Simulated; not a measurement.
**MnGa4: a frozen normal mode**

Aim: for MnGa4, trace the energy along mode 6.

Computed with an electronic-structure code (DFT PBEsol, scalar-relativistic, plane waves, PAW, unless a step's input says otherwise).

1 further run of the same task is left out (set aside as unsound or not needed). Runs told in other sessions of the task aren't counted.

**1. The structure to begin with**

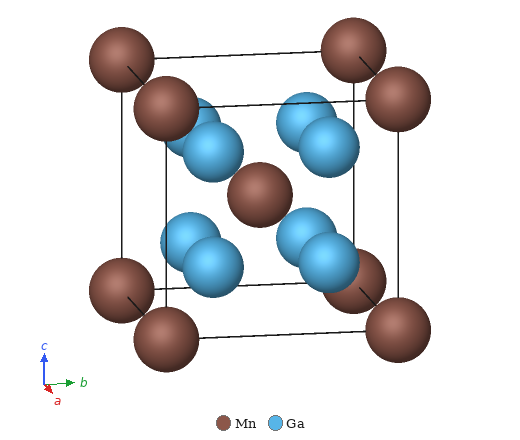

The starting structure, seen slightly off an axis (manganese brown, gallium blue). Atoms on the faces are drawn again on the opposite ones. The cell drawn here is the conventional one.

Coordinates:

```
Mn Ga
1.0
    -2.75478    2.75478    2.75478
     2.75478   -2.75478    2.75478
     2.75478    2.75478   -2.75478
Mn Ga
1 4
Direct
  0.00000 0.00000 0.00000
  0.00000 0.00000 0.50000
  0.00000 0.50000 0.00000
  0.50000 0.00000 0.00000
  0.50000 0.50000 0.50000
```

It goes back to an entry of the Materials Project.

This cell was relaxed beforehand with the same method: volume 16.72 Å³/atom, gap on the mesh none (metal), site moments up to 0.6 μB.

**2. The reference cell**

The reference gives a free energy of -18842.5345 eV, pressure 0.06 GPa, largest force 0.000 eV/Å and gap on the mesh none (metal). It was computed beforehand with the settings of the runs below.

**3. Next: a frozen normal mode**

Mode 6 of the phonon run on this cell, counted from the lowest, is frozen in: each atom moves by x times its row below, so x is the largest displacement.

```
atom      ux      uy      uz
 Mn1   0.000   0.000   0.000
 Ga2  -0.408  -0.408  -0.817
 Ga3   0.408   0.408   0.000
 Ga4   0.408   0.408   0.000
 Ga5  -0.408  -0.408   0.817
```

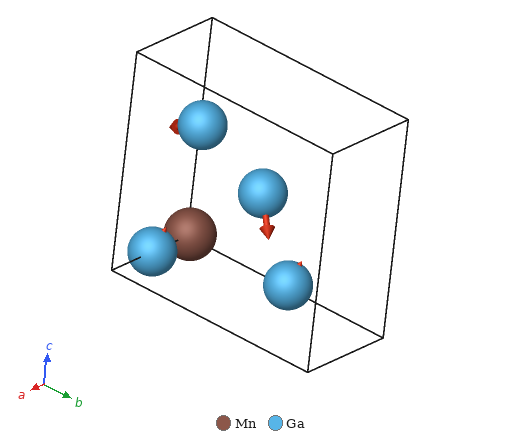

The mode's pattern as arrows, enlarged. Each atom of the cell is drawn once.

**4. At x = -0.300 Å**

input.yaml reads:

```yaml
crystal:
  lattice:
    - [-2.7547829047, 2.7547829047, 2.7547829047]
    - [2.7547829047, -2.7547829047, 2.7547829047]
    - [2.7547829047, 2.7547829047, -2.7547829047]
  atoms:
    - { symbol: Mn, position: [0.0, 0.0, 0.0], spin: 0.62 }
    - { symbol: Ga, position: [0.0666882789, 0.0666882789, 0.5444588526] }
    - { symbol: Ga, position: [-0.0222294263, 0.4777705737, -0.0444588526] }
    - { symbol: Ga, position: [0.4777705737, -0.0222294263, -0.0444588526] }
    - { symbol: Ga, position: [0.4777705737, 0.4777705737, 0.5444588526] }
basis:
  ecutwfc: 420
kpoints:
  mp_grid: { grid: [12, 12, 12] }
hamiltonian:
  xc: pbesol
scf:
  occupations: { method: gaussian, width: 0.15 }
output:
  forces: true
  stress: true
  eigenvalues: true
  populations: true
magnetization:
  spin_polarized: true
```

On the command line:

```bash
$ dft run input.yaml --threads 2 --pin off --max-ram 5120MiB --backend cpu --events-out ev --progress --plain --runs-dir out
```

The log of the run, shortened:

```text
Warning: RAYON_NUM_THREADS=2 ignored (pool sized by the plan → 2); use --threads N
[...]
Pseudopotentials: kind: paw
Pseudopotential: Mn, paw, valence charge 15, recommended cutoff 420 eV (normal), Mn.paw
Pseudopotential: Ga, paw, valence charge 13, recommended cutoff 420 eV (normal), Ga.paw
Functional definition: PBEsol
[...]
Crystal: 5 atoms, lattice volume = 83.622 Å³
Basis set: ecut = 420 eV, 1601 PW (Γ), exchange–correlation on 64×64×64 points (8 copies of the dense FFT grid, shifted against one another)
Bands: 41, of which v1, the nominal top of the filled ones, is band 34 counted from 1 (33 counted from 0)
Symmetry: 4 space group operations
Space group: Fmm2 (ITA 42), of the structure as read, at distance tolerance 4.4e-5 Å
Magnetic group: BNS 42.219 (UNI 317), of the structure as read, at distance tolerance 4.4e-5 Å
k-points: 280 of 1728 (time reversal used)
[...]
Starting moments: Σ|m| = 0.62 μB on 1 of 5 sites
[...]
SCF iter   1: F=—  HF=-18841.215118 eV  |F-HF|=—  |Δ(HF+E_count)|=         —  Δρ=2.77e-2 (↑2.77e-2 ↓2.61e-2)  dr2=2.81e0  dr2_m=1.64e-2  M=0.495 μB ∫|m|=0.608 μB  β_m=0.30  ethr=3.10e-3  ⟨swp⟩=5.8  Hψ=79063  notcnv=0  defer=2
[...]
spin=Collinear: Kerker preconditioning applied to the charge; magnetization (m = ρ↑ − ρ↓) channel mixes plain (no charge-response kernel on spin).
[...]
SCF iter  15: F=-18841.651779 eV  HF=-18841.651779 eV  |F-HF|=3.71e-9  |Δ(HF+E_count)|=   7.27e-9  Δρ=1.01e-6 (↑1.01e-6 ↓9.08e-7)  dr2=3.78e-9  dr2_m=2.63e-12  M=0.649 μB ∫|m|=0.913 μB  ethr=4.07e-11  ⟨swp⟩=8.0  Hψ=85933  notcnv=0
[...]
SCF converged after 15 iterations
Magnetization: 0.6494 μB (33.8247 up, 33.1753 down)
Absolute magnetization: 0.9084 μB (∫|ρ↑−ρ↓|, with the PAW one-centre terms)
Spin contamination: 0.0418 ħ² per cell (⟨S²⟩ above its minimum at these occupations)
Per-site moments (μB) at R_I (Å): [(0.7075881486228932, 0.9866963474198858), (-0.008751222095626723, 0.9342650444654057), (-0.012739897512684284, 0.9866963474198858), (-0.012739897512684369, 0.9866963474198858), (-0.008751222095626975, 0.9342650444654057)]
Free energy (F): -18841.651779 eV
[...]
E sigma→0 (E₀):  -18841.639997 eV
Entropy (-TS):   -0.023563 eV (-4.713 meV/atom)
Fermi energy:    11.150245 eV
[...]
--- Forces (eV/Å), atoms counted from 1 ---
  atom   1  Mn    -0.06063847    -0.06063847     0.00000000
  atom   2  Ga    -0.75033819    -0.75033819    -2.60610634
  atom   3  Ga     0.78065694     0.78065694     0.00000000
  atom   4  Ga     0.78065694     0.78065694     0.00000000
  atom   5  Ga    -0.75033819    -0.75033819     2.60610634
[...]
--- Stress (GPa, compression-positive) ---
        2.489356      -1.987115       0.000000
       -1.987115       2.489356       0.000000
        0.000000       0.000000       8.195373
  P = ⅓ Tr σ = 4.3914 GPa (43.914 kbar)
--- Band table (eV; the first three rows and the last of 560) ---
[...]
--- Löwdin populations: 5 sites ---
  site symbol       q [e]    m [muB]
     0     Mn     14.5703     0.7664
     1     Ga     13.0867    -0.0263
     2     Ga     13.0570    -0.0319
     3     Ga     13.0570    -0.0319
     4     Ga     13.0867    -0.0263
  spilling = 0.002124 (of n_electrons = 67.000000)
```

It took 3.2 min on 2 threads of Intel Xeon Platinum 8488C (Sapphire Rapids), shared host; peak memory 1.5 GiB.

Per atom:

| atom | moment in the atom's sphere (μB) | Löwdin electrons |
| --- | --- | --- |
| Mn1 | 0.71 | 14.57 |
| Ga2 | -0.01 | 13.09 |
| Ga3 | -0.01 | 13.06 |
| Ga4 | -0.01 | 13.06 |
| Ga5 | -0.01 | 13.09 |

**5. Point x = 0.225 Å**

input.yaml reads:

```yaml
crystal:
  lattice:
    - [-2.7547829047, 2.7547829047, 2.7547829047]
    - [2.7547829047, -2.7547829047, 2.7547829047]
    - [2.7547829047, 2.7547829047, -2.7547829047]
  atoms:
    - { symbol: Mn, position: [0.0, 0.0, 0.0], spin: 0.62 }
    - { symbol: Ga, position: [-0.0500162092, -0.0500162092, 0.4666558605] }
    - { symbol: Ga, position: [0.0166720697, 0.5166720697, 0.0333441395] }
    - { symbol: Ga, position: [0.5166720697, 0.0166720697, 0.0333441395] }
    - { symbol: Ga, position: [0.5166720697, 0.5166720697, 0.4666558605] }
basis:
  ecutwfc: 420
kpoints:
  mp_grid: { grid: [12, 12, 12] }
hamiltonian:
  xc: pbesol
scf:
  occupations: { method: gaussian, width: 0.15 }
output:
  forces: true
  stress: true
  eigenvalues: true
  populations: true
magnetization:
  spin_polarized: true
```

On the command line:

```bash
$ dft run input.yaml --threads 2 --pin off --max-ram 5120MiB --backend cpu --events-out ev --progress --plain --runs-dir out
```

The log of the run, shortened:

```text
Warning: RAYON_NUM_THREADS=2 ignored (pool sized by the plan → 2); use --threads N
[...]
[... 4 set-up lines as earlier in the session ...]
[...]
Crystal: 5 atoms, lattice volume = 83.622 Å³
Basis set: ecut = 420 eV, 1601 PW (Γ), exchange–correlation on 64×64×64 points (8 copies of the dense FFT grid, shifted against one another)
Bands: 41, of which v1, the nominal top of the filled ones, is band 34 counted from 1 (33 counted from 0)
[... 2 set-up lines as earlier in the session ...]
Magnetic group: BNS 42.219 (UNI 317), of the structure as read, at distance tolerance 4.4e-5 Å
k-points: 280 of 1728 (time reversal used)
[...]
Free energy (F): -18842.068735 eV
[...]
E sigma→0 (E₀):  -18842.056945 eV
Entropy (-TS):   -0.023580 eV (-4.716 meV/atom)
Fermi energy:    11.228366 eV
[...]
--- Forces (eV/Å), atoms counted from 1 ---
  atom   1  Mn     0.02566907     0.02566907     0.00000000
  atom   2  Ga     0.57414764     0.57414764     1.58003300
  atom   3  Ga    -0.58698151    -0.58698151     0.00000000
  atom   4  Ga    -0.58698151    -0.58698151     0.00000000
  atom   5  Ga     0.57414764     0.57414764    -1.58003300
[...]
--- Stress (GPa, compression-positive) ---
        1.463524      -1.098864       0.000000
       -1.098864       1.463524       0.000000
        0.000000       0.000000       4.251618
  P = ⅓ Tr σ = 2.3929 GPa (23.929 kbar)
--- Band table (eV; the first three rows and the last of 560) ---
[...]
--- Löwdin populations: 5 sites ---
  site symbol       q [e]    m [muB]
     0     Mn     14.5817     0.7094
     1     Ga     13.0783    -0.0200
     2     Ga     13.0615    -0.0237
     3     Ga     13.0615    -0.0237
     4     Ga     13.0783    -0.0200
  spilling = 0.002072 (of n_electrons = 67.000000)
```

It took 3 min on 2 threads of Intel Xeon Platinum 8488C (Sapphire Rapids), shared host; peak memory 1.5 GiB.

**6. x = -0.150 Å**

input.yaml reads:

```yaml
crystal:
  lattice:
    - [-2.7547829047, 2.7547829047, 2.7547829047]
    - [2.7547829047, -2.7547829047, 2.7547829047]
    - [2.7547829047, 2.7547829047, -2.7547829047]
  atoms:
    - { symbol: Mn, position: [0.0, 0.0, 0.0], spin: 0.62 }
    - { symbol: Ga, position: [0.0333441395, 0.0333441395, 0.5222294263] }
    - { symbol: Ga, position: [-0.0111147132, 0.4888852868, -0.0222294263] }
    - { symbol: Ga, position: [0.4888852868, -0.0111147132, -0.0222294263] }
    - { symbol: Ga, position: [0.4888852868, 0.4888852868, 0.5222294263] }
basis:
  ecutwfc: 420
kpoints:
  mp_grid: { grid: [12, 12, 12] }
hamiltonian:
  xc: pbesol
scf:
  occupations: { method: gaussian, width: 0.15 }
output:
  forces: true
  stress: true
  eigenvalues: true
  populations: true
magnetization:
  spin_polarized: true
```

On the command line:

```bash
$ dft run input.yaml --threads 2 --pin off --max-ram 5120MiB --backend cpu --events-out ev --progress --plain --runs-dir out
```

The log of the run:

```text
Warning: RAYON_NUM_THREADS=2 ignored (pool sized by the plan → 2); use --threads N
Engine: dft, x86_64-unknown-linux-gnu
[... 4 set-up lines as earlier in the session ...]
  exchange = pbesol_x
  correlation = pbesol_c
Crystal: 5 atoms, lattice volume = 83.622 Å³
Basis set: ecut = 420 eV, 1601 PW (Γ), exchange–correlation on 64×64×64 points (8 copies of the dense FFT grid, shifted against one another)
Bands: 41, of which v1, the nominal top of the filled ones, is band 34 counted from 1 (33 counted from 0)
[... 2 set-up lines as earlier in the session ...]
Magnetic group: BNS 42.219 (UNI 317), of the structure as read, at distance tolerance 4.4e-5 Å
k-points: 280 of 1728 (time reversal used)
Non-local potential: Mn, projectors of the file, l = 0: 3, l = 1: 2, l = 2: 3, l = 3: 1
Non-local potential: Ga, projectors of the file, l = 0: 2, l = 1: 2, l = 2: 3, l = 3: 1
PAW form: soft (Blöchl's): semilocal exchange-correlation on the pseudo side does not see the compensation charge
PAW frozen core: Mn, regenerated for the run's functional, and the local potential with it (the file was generated under x = pbe(κ = 0.804, μ = 0.2195149727645171), c = pbe(β = 0.06672455060314922))
PAW frozen core: Ga, regenerated for the run's functional, and the local potential with it (the file was generated under x = pbe(κ = 0.804, μ = 0.2195149727645171), c = pbe(β = 0.06672455060314922))
PAW one-centre angular grid: Mn, 590 points (default); XC on 64 Gauss nodes
PAW one-centre angular grid: Ga, 590 points (default); XC on 64 Gauss nodes
Initial density: superposition of atomic densities (chi_scale 0.1, normalization cell)
Starting moments: Σ|m| = 0.62 μB on 1 of 5 sites
Initial wavefunctions: pseudopotential atomic-orbital guess
Functional: x = pbesol(κ = 0.804, μ = 0.12345679012345678), c = pbesol(β = 0.046)
SCF iter   1: F=—  HF=-18841.868740 eV  |F-HF|=—  |Δ(HF+E_count)|=         —  Δρ=2.92e-2 (↑2.92e-2 ↓2.53e-2)  dr2=2.94e0  dr2_m=2.95e-2  M=0.430 μB ∫|m|=0.514 μB  β_m=0.30  ethr=3.10e-3  ⟨swp⟩=5.8  Hψ=78781  notcnv=0  defer=2
Mixer restart at iter 1: flushing history
preconditioner: auto → Kerker (q_TF=auto, 2.629 Å⁻¹)  [metal: Δε(μ)=0.006 eV  Ē_g=13.966 eV  σ=0.150 eV  W_gap=0.02  n_scr=18 (ndim 8)  ℏωp=31.2 eV  f_vac=0.000  D(μ)=3.03/eV (n_scr^D=18)]
spin=Collinear: Kerker preconditioning applied to the charge; magnetization (m = ρ↑ − ρ↓) channel mixes plain (no charge-response kernel on spin).
SCF iter   2: F=—  HF=-18841.476766 eV  |F-HF|=—  |Δ(HF+E_count)|=   3.92e-1  Δρ=2.04e-2 (↑2.04e-2 ↓1.93e-2)  dr2=2.89e0  dr2_m=1.30e-2  M=0.548 μB ∫|m|=0.665 μB  β_m=0.49  ethr=3.10e-3  ⟨swp⟩=2.0  Hψ=30279  notcnv=0  defer=933
SCF iter   3: F=—  HF=-18842.229616 eV  |F-HF|=—  |Δ(HF+E_count)|=   7.53e-1  Δρ=1.79e-2 (↑1.79e-2 ↓1.56e-2)  dr2=2.39e0  dr2_m=7.77e-3  M=0.572 μB ∫|m|=0.701 μB  β_m=0.48  ethr=3.10e-3  ⟨swp⟩=2.3  Hψ=26364  notcnv=0  defer=933
SCF iter   4: F=—  HF=-18842.460123 eV  |F-HF|=—  |Δ(HF+E_count)|=   2.31e-1  Δρ=7.50e-3 (↑7.12e-3 ↓7.50e-3)  dr2=3.42e-1  dr2_m=5.52e-4  M=0.553 μB ∫|m|=0.688 μB  β_m=0.66  ethr=3.10e-3  ⟨swp⟩=3.0  Hψ=36433  notcnv=0  defer=920
SCF iter   5: F=—  HF=-18842.036855 eV  |F-HF|=—  |Δ(HF+E_count)|=   4.23e-1  Δρ=1.10e-2 (↑1.10e-2 ↓1.04e-2)  dr2=3.87e-1  dr2_m=2.72e-4  M=0.568 μB ∫|m|=0.724 μB  β_m=0.81  ethr=5.10e-4  ⟨swp⟩=2.6  Hψ=45048  notcnv=0  defer=964
SCF iter   6: F=—  HF=-18842.283463 eV  |F-HF|=—  |Δ(HF+E_count)|=   2.47e-1  Δρ=7.71e-3 (↑7.71e-3 ↓6.73e-3)  dr2=1.97e-1  dr2_m=2.41e-4  M=0.578 μB ∫|m|=0.747 μB  β_m=0.90  ethr=5.10e-4  ⟨swp⟩=2.4  Hψ=32062  notcnv=0  defer=961
SCF iter   7: F=—  HF=-18842.336086 eV  |F-HF|=—  |Δ(HF+E_count)|=   5.26e-2  Δρ=4.96e-4 (↑4.96e-4 ↓4.87e-4)  dr2=1.17e-3  dr2_m=2.76e-6  M=0.597 μB ∫|m|=0.783 μB  β_m=0.95  ethr=2.94e-4  ⟨swp⟩=2.1  Hψ=32579  notcnv=0  defer=960
SCF iter   8: F=—  HF=-18842.336552 eV  |F-HF|=—  |Δ(HF+E_count)|=   4.66e-4  Δρ=2.55e-4 (↑2.04e-4 ↓2.55e-4)  dr2=1.99e-4  dr2_m=1.19e-6  M=0.596 μB ∫|m|=0.783 μB  β_m=0.98  ethr=1.74e-6  ⟨swp⟩=2.7  Hψ=42312  notcnv=0  defer=958
SCF iter   9: F=—  HF=-18842.336531 eV  |F-HF|=—  |Δ(HF+E_count)|=   2.09e-5  Δρ=2.91e-4 (↑2.91e-4 ↓2.20e-4)  dr2=2.58e-4  dr2_m=1.10e-6  M=0.597 μB ∫|m|=0.786 μB  β_m=0.78  ethr=2.97e-7  ⟨swp⟩=2.0  Hψ=41908  notcnv=0  defer=959
SCF iter  10: F=—  HF=-18842.336533 eV  |F-HF|=—  |Δ(HF+E_count)|=   1.52e-6  Δρ=2.19e-4 (↑2.19e-4 ↓1.78e-4)  dr2=1.58e-4  dr2_m=3.39e-7  M=0.597 μB ∫|m|=0.786 μB  β_m=0.89  ethr=2.97e-7  ⟨swp⟩=2.1  Hψ=39516  notcnv=0  defer=959
SCF iter  11: F=—  HF=-18842.336531 eV  |F-HF|=—  |Δ(HF+E_count)|=   1.60e-6  Δρ=3.11e-5 (↑2.91e-5 ↓3.11e-5)  dr2=3.92e-6  dr2_m=1.91e-9  M=0.597 μB ∫|m|=0.785 μB  β_m=0.94  ethr=2.35e-7  ⟨swp⟩=2.0  Hψ=25737  notcnv=0  defer=958
SCF iter  12: F=—  HF=-18842.336531 eV  |F-HF|=—  |Δ(HF+E_count)|=   3.58e-7  Δρ=6.39e-6 (↑6.39e-6 ↓4.78e-6)  dr2=2.02e-7  dr2_m=9.47e-10  M=0.597 μB ∫|m|=0.785 μB  β_m=0.97  ethr=5.84e-9  ⟨swp⟩=2.0  Hψ=28120  notcnv=0  defer=958
SCF iter  13: F=—  HF=-18842.336531 eV  |F-HF|=—  |Δ(HF+E_count)|=   6.47e-8  Δρ=3.67e-6 (↑3.31e-6 ↓3.67e-6)  dr2=5.18e-8  dr2_m=4.45e-11  M=0.597 μB ∫|m|=0.785 μB  β_m=0.98  ethr=3.02e-10  ⟨swp⟩=2.0  Hψ=28992  notcnv=0  defer=958
SCF iter  14: F=—  HF=-18842.336531 eV  |F-HF|=—  |Δ(HF+E_count)|=   5.37e-9  Δρ=5.52e-6 (↑5.52e-6 ↓5.41e-6)  dr2=1.30e-7  dr2_m=1.45e-11  M=0.597 μB ∫|m|=0.785 μB  β_m=0.99  ethr=7.73e-11  ⟨swp⟩=1.1  Hψ=23007  notcnv=0  defer=958
```

It took 2.7 min on 2 threads of Intel Xeon Platinum 8488C (Sapphire Rapids), shared host.

It was stopped at the time limit.

**7. The scan collected**

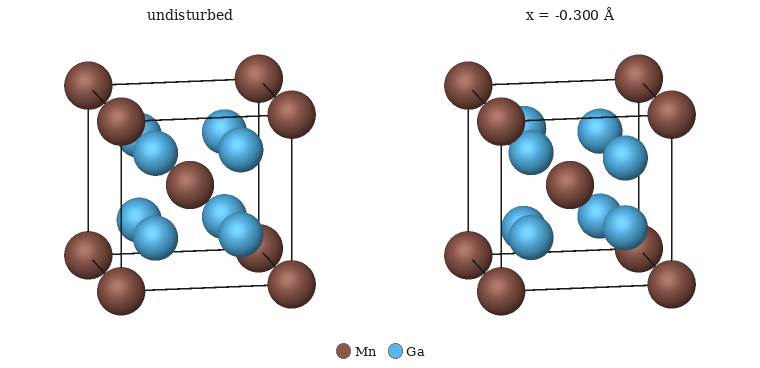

The undisturbed cell and the costliest point of the scan, at one scale, with neighbouring cells.

| point | energy above the reference (meV/cell) | pressure (GPa) | largest force (eV/Å) |
| --- | --- | --- | --- |
| x = -0.300 Å | 882.7 | 4.4 | 2.81 |
| x = 0.225 Å | 465.7 | 2.4 | 1.78 |

**8. What came out**

```
         quantity                           value
  points finished                               2
costliest of them  882.7 meV/cell at x = -0.300 Å
```

No fit is made from so few points.
